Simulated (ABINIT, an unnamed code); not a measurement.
# TbAl: heat capacity C_V against temperature, fitted and tested on a withheld row

System: TbAl, 1 Tb and 1 Al in the cell, space group Pm-3m. Cell as run: a = 3.567, b = 3.567, c = 3.567 Å, angles 90.0, 90.0, 90.0°, 2 atoms.

Method: DFT PBEsol, scalar-relativistic, plane waves, PseudoDojo norm-conserving, 4f in core pseudopotentials (the lanthanide files made for PBE) (ABINIT 10.8.3). Settings shared by all rows: cutoff 21 Ha, 10×10×10 k-mesh, nonlocal form spherical harmonics, methfessel-paxton occupations, smearing width 0.01 Ha, 2×2×2 q-mesh, DOS mesh 13×13×13. The files freeze the 4f shell of Tb into the core, so its moment is left out. The base run prints -0.45 GPa, mostly the error of a finite basis; the relaxation, with a smoothed and higher cutoff, had brought the cell to rest. These are harmonic frequencies at zero temperature: anharmonic shifts and linewidths and thermal expansion are left out. Spin-orbit coupling is left out, which can matter for the heavy elements here. The 4f electrons are frozen in the core as for a trivalent ion, in files made for PBE, so their moments and any magnetic order are left out. The cutoff lies under the value recommended for these files.

Harmonic thermodynamic functions per atom, summed over the density of states scaled to three modes an atom; melting is ignored.

Computed values, one withheld:

```csv
temperature (K),heat capacity C_V (J/mol-atom/K)
0,0.00
50,9.00
100,16.23
200,21.92
300,23.50
400,24.11
500,?
600,24.57
700,24.66
800,24.73
900,24.77
1000,24.81
```

Fit the rows given and predict the heat capacity C_V at temperature = 500 K.

**Law.** At high temperature the harmonic heat capacity approaches 3R as C_V = 3R (1 − Θ²/20T² + b/T⁴), a parabola in 1/T², with Θ the second-moment Debye temperature. Only rows above 0.85 × 3R are used. In symbols, C_V = c0 + c1 w + c2 w², w = 10⁴/T², with heat capacity C_V in J/mol-atom/K.

**Fit.** Least squares on 8 rows gives c0 = 24.9417, c1 = -13.6948 and c2 = 6.4327.

```csv
temperature (K),w,computed,fit,computed − fit
200,0.25,21.92,21.920,0.000
300,0.11111,23.50,23.499,0.001
400,0.0625,24.11,24.111,-0.001
600,0.027778,24.57,24.566,0.004
700,0.020408,24.66,24.665,-0.005
800,0.015625,24.73,24.729,0.001
900,0.012346,24.77,24.774,-0.004
1000,0.01,24.81,24.805,0.005
```

The intercept, 24.94, stands against 3R = 24.94 J/(mol K). From the linear term, Θ = √(−20 × 10⁴ c1 / c0) = 331 K.

**Prediction.** At temperature = 500 K, w = 0.04, so the law predicts 24.404 J/mol-atom/K. The computed value is 24.40 J/mol-atom/K, within one unit of its last digit of the prediction. The row lies between fitted rows, so this is an interpolation. The miss is of the size of the rounding of the printed values.

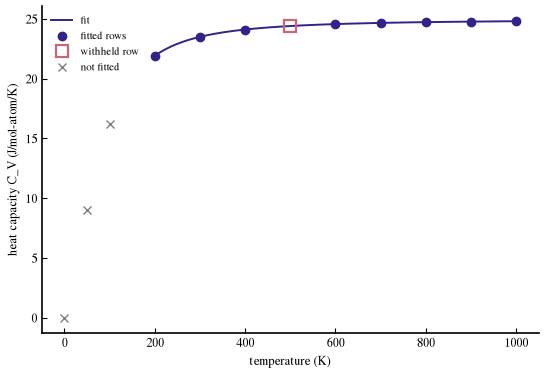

The rows, the fitted law and the withheld row.

Measured cost of this study's runs, whether or not they are used above (ABINIT, PBEsol, TbAl, 2 atoms, k-mesh 10×10×10, cutoff 21 Ha), on shared hosts:

| run | q-mesh | hardware | wall time |
| --- | --- | --- | --- |
| single point | – | 4 MPI ranks of Arm Neoverse V2 | 8.7 s |
| phonons by linear response | 2×2×2 | 4 MPI ranks of Arm Neoverse V2 | 8.3 min |
| phonon density of states | 2×2×2 | 1 thread of Arm Neoverse V2 | 0.58 s |

Each time is that of one step. Some steps read the files of earlier runs, which need not all be listed here.

[Host names and launcher messages were left out of these logs when they were recorded.]

[Logs are printed without paths, hosts, clocks, repeated set-up lines and the standing remarks that a program may print on its own settings, such as how far it seeks lower states.]

[Hosts, paths, dates, database ids (printed as entryN), source tags and the programs' standing remarks are cut or masked in the printed files.]
